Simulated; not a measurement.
# Unstable phonons of BaZrO₃

BaZrO₃, cubic, space group Pm3̄m (No. 221), with a = 4.150 Å. Frequencies computed with LDA by density-functional perturbation theory on 4 × 4 × 4 wavevectors.

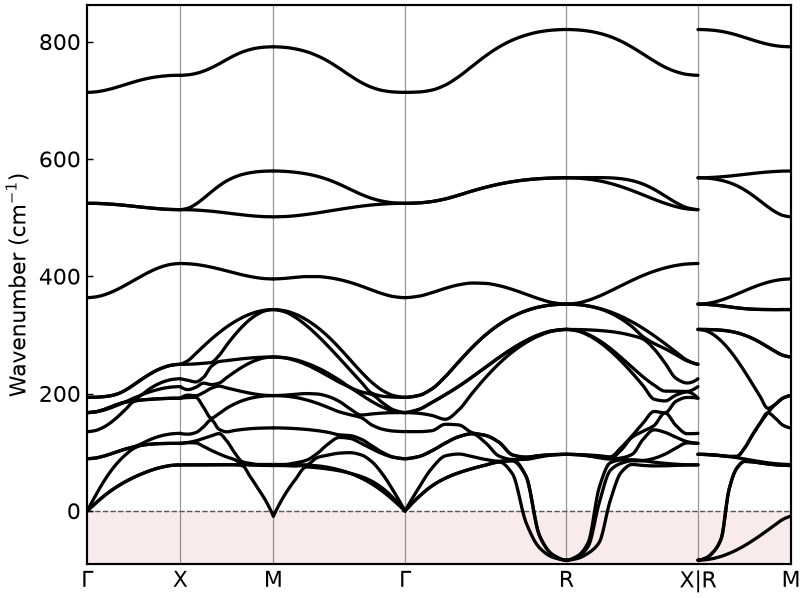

What lies below zero in the plot are imaginary frequencies. Three branches dip below zero; the softest mode has 83.8i cm⁻¹, at R. A static lattice of this kind isn't a minimum of the energy with LDA: displacing the atoms along the softest mode lowers it. In it O has 100 % of the kinetic energy.

The run (DFPT phonons, LDA, BaZrO3, 5 atoms, k-mesh 8×8×8, cutoff 1142.9 eV, q-mesh 4×4×4) took 23 min on 8 threads of Intel Xeon at 2.70GHz, shared host.
